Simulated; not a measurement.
# TiO2: interstitial Li, part 2 of 3

Aim: put interstitial Li into a supercell of TiO2 (P1 host), relax it, and see where its spin, its levels and any extra charge sit.

DFT PBE, scalar-relativistic, plane waves, PAW. The steps go on from the part before.

**4. The neutral defect**

input.yaml reads:

```yaml
crystal:
  lattice:
    - [8.904794, 0.0, 0.0]
    - [0.000416, 9.415214, 0.0]
    - [1.48357, 0.242353, 7.083465]
  atoms:
    - { symbol: Ti, position: [0.2174193352, 0.2604220243, 0.6821113843] }
    - { symbol: Ti, position: [0.2150715382, 0.7544187839, 0.6888999401] }
    - { symbol: Ti, position: [0.5534867747, 0.2545966818, 0.6859377596] }
    - { symbol: Ti, position: [0.5538811295, 0.7679595004, 0.6827421535] }
    - { symbol: Ti, position: [0.884935015, 0.260305726, 0.6823711517] }
    - { symbol: Ti, position: [0.888936504, 0.76095568, 0.6804272701] }
    - { symbol: Ti, position: [0.1130400656, 0.2327230471, 0.3173808314] }
    - { symbol: Ti, position: [0.1148548407, 0.7444525809, 0.3125029225] }
    - { symbol: Ti, position: [0.4481371611, 0.2769345379, 0.3088459614] }
    - { symbol: Ti, position: [0.4471869429, 0.7190679858, 0.3173708465] }
    - { symbol: Ti, position: [0.7786920313, 0.2337071266, 0.3177106552] }
    - { symbol: Ti, position: [0.7807993998, 0.7405645074, 0.3148923184] }
    - { symbol: Ti, position: [0.0002555161, -0.0029041603, -0.0087341625], spin: 0.06 }
    - { symbol: Ti, position: [-0.0026753854, 0.4972350104, 0.0123157903], spin: -0.08 }
    - { symbol: Ti, position: [0.3331097921, 0.001507458, 0.0045611239], spin: 0.08 }
    - { symbol: Ti, position: [0.3317238705, 0.5011369925, -0.0134235696], spin: -0.07 }
    - { symbol: Ti, position: [0.6629916243, 0.0001032044, 0.0088673144], spin: 0.07 }
    - { symbol: Ti, position: [0.6720889858, 0.5027572734, -0.0161039598], spin: -0.07 }
    - { symbol: O, position: [0.1863529166, 0.4062997316, 0.8695329921] }
    - { symbol: O, position: [0.1885175961, 0.902934088, 0.873453469] }
    - { symbol: O, position: [0.5204992216, 0.402727163, 0.871093423] }
    - { symbol: O, position: [0.5203930832, 0.9064701236, 0.8741778111] }
    - { symbol: O, position: [0.8561139886, 0.4059886265, 0.8690635535] }
    - { symbol: O, position: [0.8523298745, 0.9053036551, 0.8719388477] }
    - { symbol: O, position: [0.0741805657, 0.3496808177, 0.5476267126] }
    - { symbol: O, position: [0.0768440556, 0.8529492094, 0.5484750618] }
    - { symbol: O, position: [0.4080949628, 0.3603627496, 0.5465656743] }
    - { symbol: O, position: [0.4076712275, 0.8502084173, 0.5502734566] }
    - { symbol: O, position: [0.7409656495, 0.3486387558, 0.5484336864] }
    - { symbol: O, position: [0.7400719332, 0.8544650001, 0.5472913543] }
    - { symbol: O, position: [0.293001786, 0.3510131379, 0.1948289533] }
    - { symbol: O, position: [0.3037069978, 0.8494609274, 0.2044212762], spin: 0.2 }
    - { symbol: O, position: [0.6408004776, 0.3507321243, 0.1943178678] }
    - { symbol: O, position: [0.6274016728, 0.8486008374, 0.2032629798] }
    - { symbol: O, position: [0.9660798777, 0.3448500836, 0.1971763566] }
    - { symbol: O, position: [0.966921572, 0.8471745021, 0.1956906433] }
    - { symbol: O, position: [0.0337643515, 0.1518620457, 0.8021466123] }
    - { symbol: O, position: [0.0307453077, 0.6533160105, 0.8027484338] }
    - { symbol: O, position: [0.3651635002, 0.1515872637, 0.7997960396] }
    - { symbol: O, position: [0.367625195, 0.652658998, 0.801817364] }
    - { symbol: O, position: [0.6976870598, 0.1521710142, 0.8040652958] }
    - { symbol: O, position: [0.6989675999, 0.6538194087, 0.8005924991] }
    - { symbol: O, position: [0.2647636136, 0.1503383013, 0.4474903161], spin: 0.2 }
    - { symbol: O, position: [0.2562260141, 0.6441170295, 0.4526802105] }
    - { symbol: O, position: [0.5833880273, 0.1492871471, 0.4475134867] }
    - { symbol: O, position: [0.5926248792, 0.6448307742, 0.4517807071] }
    - { symbol: O, position: [0.9240587751, 0.1441762005, 0.4512652664] }
    - { symbol: O, position: [0.9243393189, 0.6500803929, 0.4502960077] }
    - { symbol: O, position: [0.1441196871, 0.0928679161, 0.1277939201] }
    - { symbol: O, position: [0.1457430382, 0.5966917839, 0.125651012] }
    - { symbol: O, position: [0.4764461827, 0.0982638029, 0.1338106287], spin: 0.2 }
    - { symbol: O, position: [0.4787220106, 0.5886812272, 0.1258966456] }
    - { symbol: O, position: [0.8121857849, 0.0925688169, 0.1285968373] }
    - { symbol: O, position: [0.8107555403, 0.5957910125, 0.1255311813] }
    - { symbol: Li, position: [0.4277277766, 0.0102403672, 0.4004644201], spin: 0.2 }
magnetization:
  spin_polarized: true
basis:
  ecutwfc: 420
  fft_grid_basis: typed
kpoints:
  mp_grid: { grid: [2, 1, 2] }
hamiltonian:
  xc: pbe
  pseudopotentials: { kind: paw }
scf:
  occupations: { method: gaussian, width: 0.05 }
output:
  forces: true
  stress: false
  eigenvalues: true
  bader: true
  write_density: true
  volumetric_format: npy
  populations: true
```

The run is started by

```
$ dft run input.yaml --threads 8 --pin off --max-ram 16384MiB --backend cpu --events-out ev --progress --plain --runs-dir out
```

The log of the run:

```text
Warning: RAYON_NUM_THREADS=8 ignored (pool sized by the plan → 8); use --threads N
[... 10 set-up lines as earlier in the session ...]
Crystal: 55 atoms, lattice volume = 593.882 Å³
Basis set: ecut = 420 eV, 11597 PW (Γ), exchange–correlation on 120×128×100 points (8 copies of the dense FFT grid, shifted against one another)
Bands: 274, of which v1, the nominal top of the filled ones, is band 218 counted from 1 (217 counted from 0)
[... 2 set-up lines as earlier in the session ...]
Magnetic group: BNS 1.1 (UNI 1), of the structure as read, at distance tolerance 8.4e-5 Å
k-points: 4
[... 7 set-up lines as earlier in the session ...]
Initial density: superposition of atomic densities (chi_scale 0.1, normalization cell, long waves kept (reshape's long-wave potential 0.11 eV rms))
Starting moments: Σ|m| = 1.23 μB on 10 of 55 sites
[... 2 set-up lines as earlier in the session ...]
SCF iter   1: F=—  HF=-65701.668501 eV  |F-HF|=—  |Δ(HF+E_count)|=         —  Δρ=3.09e-2 (↑3.09e-2 ↓3.05e-2)  dr2=2.70e1  dr2_m=9.73e-2  M=0.008 μB ∫|m|=0.165 μB  β_m=0.30  ethr=3.10e-3  ⟨swp⟩=5.2  Hψ=8298  notcnv=0
Mixer restart at iter 1: flushing history
preconditioner: auto → Resta (q_TF=auto, 2.590 Å⁻¹)  ε∞=8.2  [insulator: Δε(μ)=0.130 eV  Ē_g=9.662 eV  σ=0.050 eV  W_gap=0.93  n_scr=172 (ndim 8)  ℏωp=25.9 eV  f_vac=0.000  D(μ)=3.05/eV (n_scr^D=6)  ε∞_Penn≈8.2]
spin=Collinear: Resta preconditioning applied to the charge; magnetization (m = ρ↑ − ρ↓) channel mixes plain (no charge-response kernel on spin).
SCF iter   2: F=—  HF=-65698.386368 eV  |F-HF|=—  |Δ(HF+E_count)|=    3.28e0  Δρ=2.10e-2 (↑2.04e-2 ↓2.10e-2)  dr2=1.23e1  dr2_m=5.21e-2  M=0.003 μB ∫|m|=0.135 μB  β_m=0.51  ethr=3.10e-3  ⟨swp⟩=2.0  Hψ=2625  notcnv=0  defer=346
SCF iter   3: F=—  HF=-65701.091530 eV  |F-HF|=—  |Δ(HF+E_count)|=    2.71e0  Δρ=1.20e-2 (↑1.18e-2 ↓1.20e-2)  dr2=5.23e0  dr2_m=5.87e-3  M=-0.011 μB ∫|m|=0.123 μB  β_m=0.55  ethr=2.82e-3  ⟨swp⟩=2.0  Hψ=3377  notcnv=0  defer=346
SCF iter   4: F=—  HF=-65701.242238 eV  |F-HF|=—  |Δ(HF+E_count)|=   1.51e-1  Δρ=6.55e-3 (↑6.19e-3 ↓6.55e-3)  dr2=1.24e0  dr2_m=1.09e-2  M=-0.234 μB ∫|m|=0.345 μB  β_m=0.59  ethr=1.20e-3  ⟨swp⟩=2.2  Hψ=3729  notcnv=0  defer=349
SCF iter   5: F=—  HF=-65701.046351 eV  |F-HF|=—  |Δ(HF+E_count)|=   1.96e-1  Δρ=3.18e-3 (↑3.18e-3 ↓3.14e-3)  dr2=2.69e-1  dr2_m=3.49e-3  M=-0.270 μB ∫|m|=0.417 μB  β_m=0.63  ethr=2.84e-4  ⟨swp⟩=2.5  Hψ=3955  notcnv=0  defer=347
SCF iter   6: F=—  HF=-65701.122069 eV  |F-HF|=—  |Δ(HF+E_count)|=   7.57e-2  Δρ=1.87e-3 (↑1.85e-3 ↓1.87e-3)  dr2=8.38e-2  dr2_m=3.06e-3  M=-0.321 μB ∫|m|=0.543 μB  β_m=0.68  ethr=6.17e-5  ⟨swp⟩=2.0  Hψ=3161  notcnv=0  defer=347
SCF iter   7: F=—  HF=-65701.163863 eV  |F-HF|=—  |Δ(HF+E_count)|=   4.18e-2  Δρ=1.10e-3 (↑1.06e-3 ↓1.10e-3)  dr2=3.16e-2  dr2_m=7.27e-4  M=-0.246 μB ∫|m|=0.609 μB  β_m=0.66  ethr=1.93e-5  ⟨swp⟩=2.0  Hψ=3230  notcnv=0  defer=347
SCF iter   8: F=—  HF=-65701.172471 eV  |F-HF|=—  |Δ(HF+E_count)|=   8.61e-3  Δρ=7.29e-4 (↑7.29e-4 ↓6.41e-4)  dr2=5.11e-3  dr2_m=1.38e-3  M=-0.193 μB ∫|m|=0.691 μB  β_m=0.81  ethr=7.27e-6  ⟨swp⟩=2.0  Hψ=3121  notcnv=0  defer=347
SCF iter   9: F=—  HF=-65701.175886 eV  |F-HF|=—  |Δ(HF+E_count)|=   3.41e-3  Δρ=5.76e-4 (↑5.76e-4 ↓5.42e-4)  dr2=2.05e-3  dr2_m=1.27e-3  M=-0.101 μB ∫|m|=0.800 μB  β_m=0.91  ethr=1.17e-6  ⟨swp⟩=2.0  Hψ=3734  notcnv=0  defer=347
SCF iter  10: F=—  HF=-65701.177238 eV  |F-HF|=—  |Δ(HF+E_count)|=   1.35e-3  Δρ=4.50e-4 (↑4.50e-4 ↓4.40e-4)  dr2=2.69e-3  dr2_m=5.21e-4  M=-0.052 μB ∫|m|=0.877 μB  β_m=0.95  ethr=4.70e-7  ⟨swp⟩=2.0  Hψ=3898  notcnv=0  defer=347
SCF iter  11: F=—  HF=-65701.177150 eV  |F-HF|=—  |Δ(HF+E_count)|=   8.75e-5  Δρ=2.77e-4 (↑2.77e-4 ↓2.61e-4)  dr2=1.31e-3  dr2_m=1.10e-4  M=-0.021 μB ∫|m|=0.926 μB  β_m=0.79  ethr=4.70e-7  ⟨swp⟩=2.2  Hψ=4019  notcnv=0  defer=346
SCF iter  12: F=—  HF=-65701.176976 eV  |F-HF|=—  |Δ(HF+E_count)|=   1.74e-4  Δρ=6.10e-5 (↑5.75e-5 ↓6.10e-5)  dr2=7.15e-5  dr2_m=5.98e-6  M=-0.024 μB ∫|m|=0.920 μB  β_m=0.71  ethr=3.01e-7  ⟨swp⟩=2.0  Hψ=3060  notcnv=0  defer=346
SCF iter  13: F=—  HF=-65701.177186 eV  |F-HF|=—  |Δ(HF+E_count)|=   2.10e-4  Δρ=2.20e-5 (↑2.20e-5 ↓1.97e-5)  dr2=7.10e-6  dr2_m=1.20e-6  M=-0.026 μB ∫|m|=0.916 μB  β_m=0.79  ethr=1.64e-8  ⟨swp⟩=2.0  Hψ=3493  notcnv=0  defer=346
SCF iter  14: F=—  HF=-65701.177188 eV  |F-HF|=—  |Δ(HF+E_count)|=   1.45e-6  Δρ=1.26e-5 (↑1.26e-5 ↓1.18e-5)  dr2=2.89e-6  dr2_m=2.24e-7  M=-0.026 μB ∫|m|=0.917 μB  β_m=0.75  ethr=1.63e-9  ⟨swp⟩=2.0  Hψ=3245  notcnv=0  defer=346
SCF iter  15: F=—  HF=-65701.177188 eV  |F-HF|=—  |Δ(HF+E_count)|=   2.03e-7  Δρ=7.76e-6 (↑7.76e-6 ↓7.54e-6)  dr2=1.06e-6  dr2_m=1.21e-7  M=-0.025 μB ∫|m|=0.919 μB  β_m=0.64  ethr=6.64e-10  ⟨swp⟩=2.0  Hψ=3734  notcnv=0  defer=346
SCF iter  16: F=—  HF=-65701.177188 eV  |F-HF|=—  |Δ(HF+E_count)|=   2.45e-8  Δρ=2.23e-6 (↑2.01e-6 ↓2.23e-6)  dr2=9.81e-8  dr2_m=3.17e-9  M=-0.026 μB ∫|m|=0.918 μB  β_m=0.75  ethr=2.43e-10  ⟨swp⟩=2.0  Hψ=3706  notcnv=0  defer=346
SCF iter  17: F=—  HF=-65701.177188 eV  |F-HF|=—  |Δ(HF+E_count)|=   2.52e-8  Δρ=1.16e-6 (↑1.16e-6 ↓1.08e-6)  dr2=3.99e-8  dr2_m=6.79e-10  M=-0.026 μB ∫|m|=0.918 μB  β_m=0.79  ethr=2.26e-11  ⟨swp⟩=9.0  Hψ=9185  notcnv=0
SCF iter  18: F=-65701.177188 eV  HF=-65701.177188 eV  |F-HF|=6.43e-9  |Δ(HF+E_count)|=   3.84e-9  Δρ=6.53e-7 (↑6.35e-7 ↓6.53e-7)  dr2=1.12e-8  dr2_m=6.03e-11  M=-0.026 μB ∫|m|=0.918 μB  ethr=9.17e-12  ⟨swp⟩=3.0  Hψ=4585  notcnv=0
SCF 1 converged in 18 iterations: F = -65701.177188 eV  dr2 = 1.12e-8
SCF converged after 18 iterations
Magnetization: -0.0257 μB (217.4872 up, 217.5128 down)
Absolute magnetization: 0.9213 μB (∫|ρ↑−ρ↓|, with the PAW one-centre terms)
Spin contamination: 0.3898 ħ² per cell (⟨S²⟩ above its minimum at these occupations)
Per-site moments (μB) at R_I (Å): [(-0.0104104363671894, 0.7972696584325801), (0.010617018518271659, 0.7905633333497818), (-0.009082673772325849, 0.7940223155544184), (0.009102263701876513, 0.7885764054738768), (-0.011137734819545286, 0.7968071229614259), (0.010371026609909339, 0.7990816750988389), (0.006909972501289249, 0.7892101146009597), (-0.009304595494629819, 0.8028263948942517), (0.010907564307889507, 0.770883491440976), (-0.006663237188430189, 0.7675935489736614), (0.007451727223773872, 0.7917993871630932), (-0.009411697694624079, 0.80182388862847), (0.061413728362022704, 0.7982874570128359), (-0.08344715050232404, 0.7877134601582072), (0.0766814093154065, 0.8045680959684868), (-0.07055907952573903, 0.785304935183305), (0.07405097112107896, 0.8038162718526235), (-0.07138044421986513, 0.7810812413611686), (0.0019847438144727147, 0.7925658622266714), (-0.001997549765563701, 0.8029121899062762), (0.0011666675774678606, 0.803350608159589), (-0.0020792276435410515, 0.7894680292255077), (0.0024244616630135635, 0.7933669340035531), (-0.0018334809232767844, 0.7982874570128359), (0.0005914813014470027, 0.7972696584325801), (-0.0005466298122937838, 0.7990816750988389), (0.00029147149198701863, 0.776803647611049), (-0.0006037789289773723, 0.7482225756693799), (0.0004102760826674678, 0.7968071229614259), (-0.0005434803493076317, 0.7885764054738768), (0.0008163505868265913, 0.7722920123491559), (-0.0012256928050159938, 0.806974929590945), (0.0007637978493845865, 0.770883491440976), (-0.0013985968758648845, 0.8040514318541776), (0.0018342419917272766, 0.7877134601582072), (-0.000774283926923262, 0.8028263948942517), (-0.0007731416480743553, 0.8027056574359902), (0.0009680027032998378, 0.7905633333497818), (-0.0009067031906133714, 0.8054532854031947), (0.0011843872710100008, 0.785304935183305), (-0.0008260598881599724, 0.7940223155544184), (0.0013572924265934066, 0.7810812413611686), (-0.0005220275872576636, 0.8027608226697246), (0.00018839771667876658, 0.7849100520392148), (-0.00047544207935464223, 0.8062368919840989), (0.0005494106894784682, 0.7809204562748705), (-0.00019015705266567669, 0.798203976572845), (0.0001212101555278798, 0.80182388862847), (-0.0015278193515947983, 0.7892101146009597), (0.0023889534564821755, 0.8033808989951111), (-0.002839121449945307, 0.8117078771581391), (0.001963006560115343, 0.7675935489736614), (-0.0015335806615188782, 0.7917993871630932), (0.0022226005716451166, 0.802475379901461), (-1.4063086409078456e-5, 0.7482225756693799)]
Free energy (F): -65701.177188 eV
Harris-Foulkes:  -65701.177188 eV  (|F-HF|=6.43e-9)
Internal energy: -65701.172518 eV  (E = F + TS)
E sigma→0 (E₀):  -65701.174853 eV
Entropy (-TS):   -0.004670 eV (-0.085 meV/atom)
Fermi energy:    10.520506 eV
--- Per-component energies (eV) ---
  E_band       = -3885.817694
  E_kinetic    = 11251.411100
  E_local      = -30828.519555  (includes V_loc(G=0)·N_el)
  E_nonlocal   = 1741.838118
  E_hartree    = 11940.914686
  E_xc         = -4447.956599
  E_vxc        = -5633.524469  (∫ρ·V_xc dr)
  E_paw        = -24521.820209  (= ΣΔE_a)
  E_vpaw       = -4298.943323  (= ΣTr[D̂ρ^β])
  E_aug_tail   = 0.091716  (compensation charges beyond the density's cutoff)
  E_ewald      = -30837.131774
  E_smearing   = -0.004670  (= −TS)
  E_closure    = -0.000000  (closes the sum)
  Σ components = -65701.177188   (vs F -65701.177188, Δ=0.00e0)
--- Forces (eV/Å), atoms counted from 1 ---
  atom   1  Ti     0.00249373     0.00008787     0.00945017
  atom   2  Ti    -0.04775857    -0.01327085    -0.00221544
  atom   3  Ti     0.00706874    -0.01212294     0.00126514
  atom   4  Ti     0.02316229    -0.02266203    -0.00633472
  atom   5  Ti    -0.00968986     0.01457456    -0.00271074
  atom   6  Ti     0.02274716    -0.00734147     0.02312207
  atom   7  Ti    -0.01602917    -0.01092632    -0.00467001
  atom   8  Ti    -0.02264453    -0.00803725     0.00459108
  atom   9  Ti    -0.00290906     0.04133592    -0.02829919
  atom  10  Ti     0.01144809     0.02006671     0.01121046
  atom  11  Ti     0.01072607    -0.00110411     0.00708798
  atom  12  Ti     0.00668160     0.00386369    -0.00759902
  atom  13  Ti    -0.01816076    -0.00986857     0.00540871
  atom  14  Ti    -0.00123142     0.00597274    -0.00490533
  atom  15  Ti     0.01423114     0.04306987     0.00388514
  atom  16  Ti     0.00057910    -0.00855511     0.01030253
  atom  17  Ti     0.01344530    -0.00645632    -0.00526425
  atom  18  Ti     0.00405771    -0.00972249    -0.00237369
  atom  19  O      0.00739691    -0.00619393    -0.00779315
  atom  20  O      0.00820986    -0.00878291    -0.00478710
  atom  21  O     -0.00134547    -0.00076087    -0.00231055
  atom  22  O     -0.01284091    -0.00313683    -0.00537950
  atom  23  O     -0.00764319     0.00238130     0.00517456
  atom  24  O     -0.00208615     0.02087443     0.01827473
  atom  25  O      0.01138691    -0.01013427     0.00184119
  atom  26  O      0.01115939     0.00321820     0.00315951
  atom  27  O     -0.00976391    -0.00087531     0.00706100
  atom  28  O      0.00100740     0.00659845    -0.00808345
  atom  29  O     -0.00024474     0.00336948    -0.00730145
  atom  30  O     -0.01064201     0.00269243    -0.00500356
  atom  31  O      0.00483135    -0.00260574    -0.00313438
  atom  32  O     -0.00444266    -0.00590357    -0.01011747
  atom  33  O     -0.00732974    -0.00383476     0.00319659
  atom  34  O      0.00316951    -0.00815638     0.00664833
  atom  35  O      0.00324700    -0.00016175     0.00129320
  atom  36  O      0.00619380    -0.00216486     0.00061982
  atom  37  O      0.00692241     0.00198110    -0.00187433
  atom  38  O      0.01372047     0.00540212    -0.00100653
  atom  39  O     -0.00799318    -0.00415138    -0.00721358
  atom  40  O      0.00428644     0.01356058    -0.01534615
  atom  41  O     -0.00417434    -0.00014941     0.00592153
  atom  42  O     -0.01278386     0.00684133     0.00483527
  atom  43  O     -0.00365216     0.00191662     0.01355331
  atom  44  O     -0.00354254    -0.00667894     0.00571559
  atom  45  O      0.00089828     0.00913491     0.01675834
  atom  46  O     -0.00049782    -0.01021083     0.00523632
  atom  47  O      0.00808045     0.00089231    -0.00950917
  atom  48  O     -0.00473146     0.00526476    -0.02357130
  atom  49  O      0.01050846    -0.00750761    -0.00251622
  atom  50  O      0.00992257    -0.00647301    -0.00185367
  atom  51  O     -0.01544639    -0.01177626    -0.00556529
  atom  52  O     -0.00358791     0.01081704    -0.00266125
  atom  53  O      0.00549633     0.00390826     0.00109839
  atom  54  O     -0.00935865     0.00472057     0.00377551
  atom  55  Li     0.00746301    -0.02279365     0.00889821
  max |Σ_I F_I| component: 2.55e-5 eV/Å
--- Band table (eV; the first three rows and the last of 8) ---
[... 4 lines left out ...]
--- Löwdin populations: 55 sites ---
  site symbol       q [e]    m [muB]
     0     Ti     10.6520    -0.0137
     1     Ti     10.6490     0.0143
     2     Ti     10.6539    -0.0119
     3     Ti     10.6527     0.0118
     4     Ti     10.6543    -0.0146
     5     Ti     10.6546     0.0139
     6     Ti     10.6503     0.0089
     7     Ti     10.6476    -0.0119
     8     Ti     10.6837     0.0156
     9     Ti     10.6842    -0.0091
    10     Ti     10.6500     0.0096
    11     Ti     10.6499    -0.0122
    12     Ti     10.6445     0.0930
    13     Ti     10.6492    -0.1273
    14     Ti     10.6492     0.1144
    15     Ti     10.6556    -0.1082
    16     Ti     10.6490     0.1108
    17     Ti     10.6537    -0.1101
    18      O      6.6417     0.0035
    19      O      6.6529    -0.0033
    20      O      6.6565     0.0023
    21      O      6.6452    -0.0036
    22      O      6.6404     0.0041
    23      O      6.6528    -0.0031
    24      O      6.5993     0.0007
    25      O      6.6085    -0.0007
    26      O      6.6086     0.0003
    27      O      6.7367    -0.0008
    28      O      6.6044     0.0004
    29      O      6.6082    -0.0007
    30      O      6.6474     0.0010
    31      O      6.6959    -0.0015
    32      O      6.6463     0.0010
    33      O      6.6935    -0.0017
    34      O      6.6525     0.0022
    35      O      6.6599    -0.0009
    36      O      6.6593    -0.0008
    37      O      6.6543     0.0012
    38      O      6.6745    -0.0011
    39      O      6.6540     0.0014
    40      O      6.6602    -0.0010
    41      O      6.6515     0.0016
    42      O      6.7063    -0.0007
    43      O      6.6079     0.0003
    44      O      6.7031    -0.0007
    45      O      6.6035     0.0007
    46      O      6.6036    -0.0003
    47      O      6.6060     0.0002
    48      O      6.6480    -0.0028
    49      O      6.6493     0.0040
    50      O      6.7254    -0.0043
    51      O      6.6534     0.0031
    52      O      6.6465    -0.0028
    53      O      6.6442     0.0039
    54     Li      2.2978     0.0001
  spilling = 0.003488 (of n_electrons = 435.000000)
--- Bader charges: 55 sites ---
  site symbol  charge [e]  shift [e]    m [muB]
     0     Ti      2.2479     0.0037    -0.0129
     1     Ti      2.2519     0.0038     0.0133
     2     Ti      2.2466     0.0037    -0.0113
     3     Ti      2.2521     0.0040     0.0113
     4     Ti      2.2460     0.0038    -0.0137
     5     Ti      2.2459     0.0038     0.0129
     6     Ti      2.2513     0.0038     0.0085
     7     Ti      2.2495     0.0036    -0.0114
     8     Ti      2.2061     0.0045     0.0144
     9     Ti      2.2242     0.0044    -0.0085
    10     Ti      2.2512     0.0038     0.0092
    11     Ti      2.2499     0.0037    -0.0115
    12     Ti      2.2608     0.0036     0.0798
    13     Ti      2.2476     0.0035    -0.1099
    14     Ti      2.2484     0.0033     0.0987
    15     Ti      2.2560     0.0038    -0.0931
    16     Ti      2.2506     0.0034     0.0955
    17     Ti      2.2542     0.0038    -0.0948
    18      O     -1.1502     0.0021    -0.0046
    19      O     -1.1576     0.0019     0.0036
    20      O     -1.1616     0.0019    -0.0046
    21      O     -1.1550     0.0021     0.0043
    22      O     -1.1480     0.0021    -0.0043
    23      O     -1.1556     0.0019     0.0037
    24      O     -1.0938     0.0021     0.0004
    25      O     -1.1044     0.0020    -0.0003
    26      O     -1.1027     0.0021     0.0002
    27      O     -1.2173     0.0019    -0.0003
    28      O     -1.0996     0.0020     0.0002
    29      O     -1.1031     0.0020    -0.0003
    30      O     -1.1509     0.0022     0.0005
    31      O     -1.1901     0.0014    -0.0009
    32      O     -1.1485     0.0022     0.0005
    33      O     -1.1876     0.0014    -0.0010
    34      O     -1.1484     0.0018     0.0013
    35      O     -1.1550     0.0018    -0.0006
    36      O     -1.1555     0.0018    -0.0005
    37      O     -1.1478     0.0018     0.0009
    38      O     -1.1708     0.0017    -0.0006
    39      O     -1.1549     0.0020     0.0008
    40      O     -1.1552     0.0018    -0.0007
    41      O     -1.1525     0.0020     0.0010
    42      O     -1.1865     0.0016    -0.0005
    43      O     -1.1021     0.0020     0.0001
    44      O     -1.1848     0.0015    -0.0004
    45      O     -1.0977     0.0021     0.0004
    46      O     -1.0989     0.0021    -0.0001
    47      O     -1.0982     0.0020     0.0000
    48      O     -1.1550     0.0020     0.0041
    49      O     -1.1533     0.0019    -0.0044
    50      O     -1.2138     0.0015     0.0042
    51      O     -1.1687     0.0023    -0.0036
    52      O     -1.1538     0.0020     0.0040
    53      O     -1.1496     0.0019    -0.0047
    54     Li      0.8882     0.0011     0.0000
  estimated error of the sums over rays = 6.1e-4 e
```

Run time: 2.2 min. Hardware: 8 threads of Intel Xeon Platinum 8259CL at 2.50GHz (Skylake/Cascade Lake), shared host; peak memory 5.2 GiB.

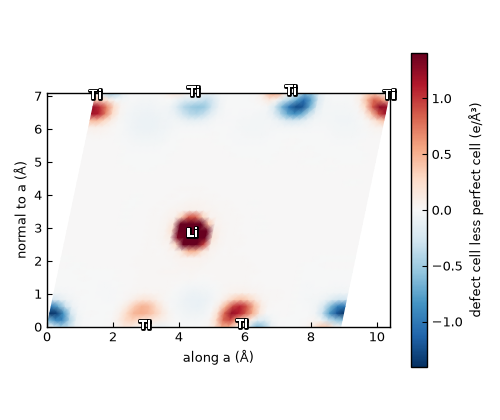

Density of the defect cell less that of the perfect one in a lattice plane of the grid's cell (edges 8.90 and 7.24 Å, at 0.000 of the third edge), which holds Ti and Li; moved atoms show as pairs of gain and loss.

(Part 2 of 3 ends here.)
